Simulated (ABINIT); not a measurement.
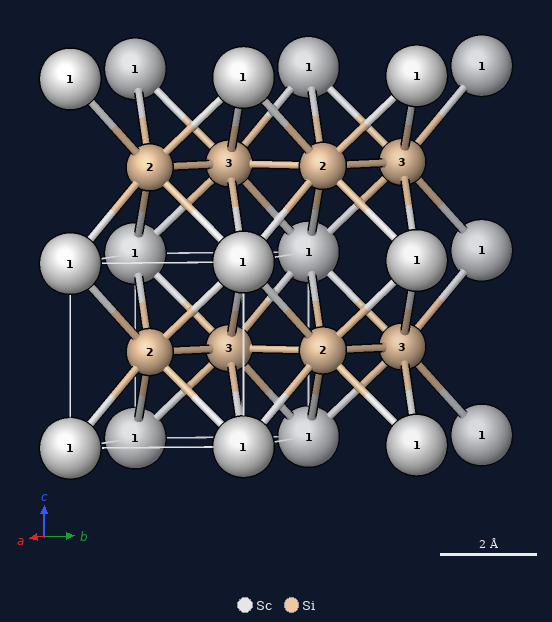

Figure 1. The starting structure (ball-and-stick view of the cell of the calculation, repeated 1 × 2 × 2, seen at an oblique angle; atoms are numbered from 1 in the order of the input). An atom can appear more than once, as a periodic image.

## Geometry relaxation of ScSi2 (part 1 of 5)

ScSi2 (3 atoms in the cell), computed with Kohn-Sham DFT of a periodic cell, LDA-Teter, HGH LDA, no spin polarisation (ABINIT 10.8.3).

The structure derives from an entry of the Crystallography Open Database.

## Input
```
# Pseudopotentials
pp_dirpath "./"
pseudos "Sc.hgh, Si.hgh"

# Structure
acell 3*1.0 Angstrom
rprim
     3.6600000000     0.0000000000     0.0000000000
    -1.8300000000     3.1696529779     0.0000000000
     0.0000000000     0.0000000000     3.8700000000
ntypat 2
znucl 21 14
natom 3
typat 1 2 2
chkprim 0
chksymtnons 0
tolsym 1.0e-6
xred
            0.0            0.0            0.0
            2/3            1/3            1/2
            1/3            2/3            1/2

# Plane-wave basis
ecut 27.0
ecutsm 0.5

# k points
kptopt 1
ngkpt 6 6 5
nshiftk 1
shiftk 0.0 0.0 0.0

# Exchange and correlation
ixc 1

# Bands and occupations
nband 10
occopt 3
tsmear 0.05 eV

# SCF cycle
nstep 80
tolvrs 1.0e-12

# Output
iomode 3
prteig 0
prtebands 0
prtwf 0
prtden 0

# Relaxation
ionmov 2
optcell 2
ntime 50
tolmxf 2.0e-5
dilatmx 1.08
```

Run as:
```bash
abinit run.abi > log 2>&1
```

## Output
```
.Version 10.8.3 of ABINIT
 Symmetries : space group P6/m m m (#191); Bravais hP (primitive hexag.)
================================================================================
 Values of the parameters that define the memory need of the present run
     intxc =       0    ionmov =       2      iscf =       7    lmnmax =       6
     lnmax =       6     mgfft =      40  mpssoang =       3    mqgrid =    3001
     natom =       3  nloc_mem =       1    nspden =       1   nspinor =       1
    nsppol =       1      nsym =      24    n1xccc =       0    ntypat =       2
    occopt =       3   xclevel =       1
       mpw =        2574          nfft =       51840          nkpt =          21
================================================================================
================================================================================

--------------------------------------------------------------------------------
------------- Echo of variables that govern the present computation ------------
--------------------------------------------------------------------------------
 -outvars: echo values of preprocessed input variables --------
            acell      1.8897261259E+00  1.8897261259E+00  1.8897261259E+00 Bohr
              amu      4.49559100E+01  2.80855000E+01
          chkprim           0
      chksymtnons           0
          dilatmx      1.08000000E+00
             ecut      2.70000000E+01 Hartree
           ecutsm      5.00000000E-01 Hartree
           ionmov           2
         kptrlatt        6    0    0      0    6    0      0    0    5
          kptrlen      3.65662005E+01
            natom           3
            nband          10
            ngfft          36      36      40
             nkpt          21
            nstep          80
             nsym          24
            ntime          50
           ntypat           2
           occopt           3
          optcell           2
           prtden           0
        prtebands           0
           prteig           0
            prtwf           0
            rprim      3.6600000000E+00  0.0000000000E+00  0.0000000000E+00
                      -1.8300000000E+00  3.1696529779E+00  0.0000000000E+00
                       0.0000000000E+00  0.0000000000E+00  3.8700000000E+00
          spgroup         191
           tolmxf      2.00000000E-05
           tolsym      1.00000000E-06
           tolvrs      1.00000000E-12
           tsmear      1.83746611E-03 Hartree
            typat      1  2  2
           xangst      0.0000000000E+00  0.0000000000E+00  0.0000000000E+00
                       1.8300000000E+00  1.0565509926E+00  1.9350000000E+00
                       1.0610358598E-17  2.1131019853E+00  1.9350000000E+00
            xcart      0.0000000000E+00  0.0000000000E+00  0.0000000000E+00
                       3.4581988104E+00  1.9965920141E+00  3.6566200536E+00
                       2.0050671848E-17  3.9931840283E+00  3.6566200536E+00
             xred      0.0000000000E+00  0.0000000000E+00  0.0000000000E+00
                       6.6666666667E-01  3.3333333333E-01  5.0000000000E-01
                       3.3333333333E-01  6.6666666667E-01  5.0000000000E-01
            znucl       21.00000   14.00000

================================================================================

 chkinp: Checking input parameters for consistency.

================================================================================
== DATASET  1 ==================================================================

--- !DatasetInfo
iteration_state: {dtset: 1, }
dimensions: {natom: 3, nkpt: 21, mband: 10, nsppol: 1, nspinor: 1, nspden: 1, mpw: 2574, }
cutoff_energies: {ecut:  27.0, pawecutdg:  -1.0, }
electrons: {nelect:   1.10000000E+01, charge:   0.00000000E+00, occopt:   3.00000000E+00, tsmear:   1.83746611E-03, }
meta: {optdriver: 0, ionmov: 2, optcell: 2, iscf: 7, paral_kgb: 0, }
...

 Exchange-correlation functional for the present dataset will be:
  LDA: new Teter (4/93) with spin-polarized option - ixc=1
  S. Goedecker, M. Teter, J. Huetter, PRB 54, 1703 (1996)

 Real(R)+Recip(G) space primitive vectors, cartesian coordinates (Bohr,Bohr^-1):
 R(1)=  6.9163976  0.0000000  0.0000000  G(1)=  0.1445839  0.0834756  0.0000000
 R(2)= -3.4581988  5.9897760  0.0000000  G(2)=  0.0000000  0.1669512  0.0000000
 R(3)=  0.0000000  0.0000000  7.3132401  G(3)=  0.0000000  0.0000000  0.1367383
 Unit cell volume ucvol=  3.0297052E+02 bohr^3
 Angles (23,13,12)=  9.00000000E+01  9.00000000E+01  1.20000000E+02 degrees

 getcut: wavevector=  0.0000  0.0000  0.0000  ngfft=  36  36  40
         ecut(hartree)=     31.493   => boxcut(ratio)=   2.06040

--- Pseudopotential description ------------------------------------------------
- pspini: atom type   1  psp file is ./Sc.hgh
  21.00000   3.00000     10605                znucl, zion, pspdat
    3    1    2    0      2001   0.00000      pspcod,pspxc,lmax,lloc,mmax,r2well

 pspatm : COMMENT -
  the projectors are not normalized,
  so that the KB energies are not consistent with
  definition in PRB44, 8503 (1991).
  However, this does not influence the results obtained hereafter.

- pspini: atom type   2  psp file is ./Si.hgh
  14.00000   4.00000     10605                znucl, zion, pspdat
    3    1    1    0      2001   0.00000      pspcod,pspxc,lmax,lloc,mmax,r2well

 pspatm : COMMENT -
  the projectors are not normalized,
  so that the KB energies are not consistent with
  definition in PRB44, 8503 (1991).
  However, this does not influence the results obtained hereafter.

   7.14806706E+00                                ecore*ucvol(ha*bohr**3)
--------------------------------------------------------------------------------

================================================================================

=== [ionmov= 2] Broyden-Fletcher-Goldfarb-Shanno method (forces)
================================================================================

--- Iteration: ( 1/50) Internal Cycle: (1/1)
--------------------------------------------------------------------------------

---SELF-CONSISTENT-FIELD CONVERGENCE--------------------------------------------

--- !BeginCycle
iteration_state: {dtset: 1, itime: 1, icycle: 1, }
solver: {iscf: 7, nstep: 80, nline: 4, wfoptalg: 0, }
tolerances: {tolvrs: 1.00E-12, }
...

     iter   Etot(hartree)      deltaE(h)  residm     vres2
 ETOT  1  -9.7062590198676    -9.706E+00 6.350E-02 4.109E+01
 ETOT  2  -9.7411328301682    -3.487E-02 2.975E-02 2.858E+01
 ETOT  3  -9.7464381740848    -5.305E-03 5.929E-03 2.318E-01
 ETOT  4  -9.7464652496452    -2.708E-05 1.442E-03 8.584E-02
 ETOT  5  -9.7464787758324    -1.353E-05 6.789E-04 2.401E-04
 ETOT  6  -9.7464788343008    -5.847E-08 3.749E-04 1.959E-05
 ETOT  7  -9.7464788385871    -4.286E-09 7.074E-04 2.020E-08
 ETOT  8  -9.7464788386680    -8.091E-11 8.461E-04 1.427E-09
 ETOT  9  -9.7464788386753    -7.347E-12 4.230E-04 2.017E-10
 ETOT 10  -9.7464788386760    -6.644E-13 7.037E-04 1.502E-12
 ETOT 11  -9.7464788386760     5.329E-15 2.616E-04 7.752E-14

 At SCF step   11       vres2   =  7.75E-14 < tolvrs=  1.00E-12 =>converged.

 Cartesian components of stress tensor (hartree/bohr^3)
  sigma(1 1)= -9.03906347E-04  sigma(3 2)=  0.00000000E+00
  sigma(2 2)= -9.03906347E-04  sigma(3 1)=  0.00000000E+00
  sigma(3 3)=  2.15409458E-04  sigma(2 1)=  0.00000000E+00

--- !ResultsGS
iteration_state: {dtset: 1, itime: 1, icycle: 1, }
comment   : Summary of ground state results
lattice_vectors:
- [  6.9163976,   0.0000000,   0.0000000, ]
- [ -3.4581988,   5.9897760,   0.0000000, ]
- [  0.0000000,   0.0000000,   7.3132401, ]
lattice_lengths: [   6.91640,    6.91640,    7.31324, ]
lattice_angles: [ 90.000,  90.000, 120.000, ] # degrees, (23, 13, 12)
lattice_volume:   3.0297052E+02
convergence: {deltae:  5.329E-15, res2:  7.752E-14, residm:  2.616E-04, diffor: null, }
etotal    :  -9.74647884E+00
entropy   :   0.00000000E+00
fermie    :   3.70717599E-01
cartesian_stress_tensor: # hartree/bohr^3
- [ -9.03906347E-04,   0.00000000E+00,   0.00000000E+00, ]
- [  0.00000000E+00,  -9.03906347E-04,   0.00000000E+00, ]
- [  0.00000000E+00,   0.00000000E+00,   2.15409458E-04, ]
pressure_GPa:   1.5617E+01
xred      :
- [  0.0000E+00,   0.0000E+00,   0.0000E+00, Sc]
- [  6.6667E-01,   3.3333E-01,   5.0000E-01, Si]
- [  3.3333E-01,   6.6667E-01,   5.0000E-01, Si]
cartesian_forces: # hartree/bohr
- [  5.19084331E-29,   2.99693478E-29,  -0.00000000E+00, ]
- [ -2.59542165E-29,  -1.49846739E-29,  -0.00000000E+00, ]
- [ -2.59542165E-29,  -1.49846739E-29,  -0.00000000E+00, ]
force_length_stats: {min:   2.99693478E-29, max:   5.99386956E-29, mean:   3.99591304E-29, }
...

 Integrated electronic density in atomic spheres:
 ------------------------------------------------
 Atom  Sphere_radius  Integrated_density
    1        2.00000          0.96931666
    2        2.00000          2.02975639
    3        2.00000          2.02975639

---OUTPUT-----------------------------------------------------------------------

 Cartesian coordinates (xcart) [bohr]
  0.00000000000000E+00  0.00000000000000E+00  0.00000000000000E+00
  3.45819881041124E+00  1.99659201413301E+00  3.65662005363156E+00
  2.00506718483580E-17  3.99318402826602E+00  3.65662005363156E+00
 Reduced coordinates (xred)
  0.00000000000000E+00  0.00000000000000E+00  0.00000000000000E+00
  6.66666666666667E-01  3.33333333333333E-01  5.00000000000000E-01
  3.33333333333333E-01  6.66666666666667E-01  5.00000000000000E-01
 Cartesian forces (fcart) [Ha/bohr]; max,rms= 5.19084E-29 2.44699E-29 (free atoms)
  5.19084330846435E-29  2.99693478141678E-29 -0.00000000000000E+00
 -2.59542165423218E-29 -1.49846739070839E-29 -0.00000000000000E+00
 -2.59542165423218E-29 -1.49846739070839E-29 -0.00000000000000E+00
 Gradient of E wrt nuclear positions in reduced coordinates (gred)
 -3.59019363087252E-28 -3.53473619677128E-44 -0.00000000000000E+00
  1.79509681543626E-28 -1.71019374558031E-45  0.00000000000000E+00
  1.79509681543626E-28 -1.71019374558031E-45  0.00000000000000E+00
 Scale of Primitive Cell (acell) [bohr]
  1.88972612590778E+00  1.88972612590778E+00  1.88972612590778E+00
 Real space primitive translations (rprimd) [bohr]
  6.91639762082248E+00  0.00000000000000E+00  0.00000000000000E+00
 -3.45819881041124E+00  5.98977604239903E+00  0.00000000000000E+00
  0.00000000000000E+00  0.00000000000000E+00  7.31324010726312E+00
 Unitary Cell Volume (ucvol) [Bohr^3]=  3.02970518044151E+02
 Angles (23,13,12)= [degrees]
  9.00000000000000E+01  9.00000000000000E+01  1.19999999999617E+02
 Lengths [Bohr]
  6.91639762082248E+00  6.91639762090260E+00  7.31324010726312E+00
 Stress tensor in cartesian coordinates (strten) [Ha/bohr^3]
 -9.03906346759116E-04  0.00000000000000E+00  0.00000000000000E+00
  0.00000000000000E+00 -9.03906346733601E-04  0.00000000000000E+00
  0.00000000000000E+00  0.00000000000000E+00  2.15409457747584E-04
 Total energy (etotal) [Ha]= -9.74647883867599E+00

--- Iteration: ( 2/50) Internal Cycle: (1/1)
--------------------------------------------------------------------------------

---SELF-CONSISTENT-FIELD CONVERGENCE--------------------------------------------

--- !BeginCycle
iteration_state: {dtset: 1, itime: 2, icycle: 1, }
solver: {iscf: 7, nstep: 80, nline: 4, wfoptalg: 0, }
tolerances: {tolvrs: 1.00E-12, }
...

     iter   Etot(hartree)      deltaE(h)  residm     vres2
 ETOT  1  -9.7492215816467    -9.749E+00 1.155E-03 5.669E+01
 ETOT  2  -9.7556527345393    -6.431E-03 1.158E-03 1.150E+01
 ETOT  3  -9.7578801796977    -2.227E-03 2.111E-04 1.129E-01
 ETOT  4  -9.7578988284100    -1.865E-05 1.595E-04 1.785E-03
 ETOT  5  -9.7578991414588    -3.130E-07 1.158E-04 9.465E-06
 ETOT  6  -9.7578991448186    -3.360E-09 7.614E-05 6.539E-07
 ETOT  7  -9.7578991450251    -2.065E-10 7.920E-05 1.158E-08
 ETOT  8  -9.7578991450311    -6.001E-12 9.877E-05 2.326E-10
 ETOT  9  -9.7578991450312    -1.421E-13 8.374E-05 1.253E-12
 ETOT 10  -9.7578991450312     6.217E-14 1.229E-04 3.731E-13

 At SCF step   10       vres2   =  3.73E-13 < tolvrs=  1.00E-12 =>converged.

 Cartesian components of stress tensor (hartree/bohr^3)
  sigma(1 1)= -4.37856876E-04  sigma(3 2)=  0.00000000E+00
  sigma(2 2)= -4.37856876E-04  sigma(3 1)=  0.00000000E+00
  sigma(3 3)=  2.40324250E-04  sigma(2 1)=  0.00000000E+00

--- !ResultsGS
iteration_state: {dtset: 1, itime: 2, icycle: 1, }
comment   : Summary of ground state results
lattice_vectors:
- [  7.1039509,   0.0000000,   0.0000000, ]
- [ -3.5519754,   6.1522019,   0.0000000, ]
- [  0.0000000,   0.0000000,   7.2659799, ]
lattice_lengths: [   7.10395,    7.10395,    7.26598, ]
lattice_angles: [ 90.000,  90.000, 120.000, ] # degrees, (23, 13, 12)
lattice_volume:   3.1755922E+02
convergence: {deltae:  6.217E-14, res2:  3.731E-13, residm:  1.229E-04, diffor: null, }
etotal    :  -9.75789915E+00
entropy   :   0.00000000E+00
fermie    :   3.49871973E-01
cartesian_stress_tensor: # hartree/bohr^3
- [ -4.37856876E-04,   0.00000000E+00,   0.00000000E+00, ]
- [  0.00000000E+00,  -4.37856876E-04,   0.00000000E+00, ]
- [  0.00000000E+00,   0.00000000E+00,   2.40324250E-04, ]
pressure_GPa:   6.2313E+00
xred      :
- [  1.0007E-29,   5.0034E-30,   0.0000E+00, Sc]
- [  6.6667E-01,   3.3333E-01,   5.0000E-01, Si]
- [  3.3333E-01,   6.6667E-01,   5.0000E-01, Si]
cartesian_forces: # hartree/bohr
- [  2.52689925E-29,   1.45890596E-29,  -0.00000000E+00, ]
- [ -2.77958917E-28,  -2.48014013E-28,  -0.00000000E+00, ]
- [  2.52689925E-28,   2.33424954E-28,  -0.00000000E+00, ]
force_length_stats: {min:   2.91781192E-29, max:   3.72521288E-28, mean:   2.48568120E-28, }
...

 Integrated electronic density in atomic spheres:
 ------------------------------------------------
 Atom  Sphere_radius  Integrated_density
    1        2.00000          0.94312001
    2        2.00000          1.93455628
    3        2.00000          1.93455628

---OUTPUT-----------------------------------------------------------------------
```

A run of the LDA-Teter cell relaxation behind this (3 atoms in its input) took 2.2 min of wall time on one thread of Arm Neoverse V1. The host was shared with other jobs.
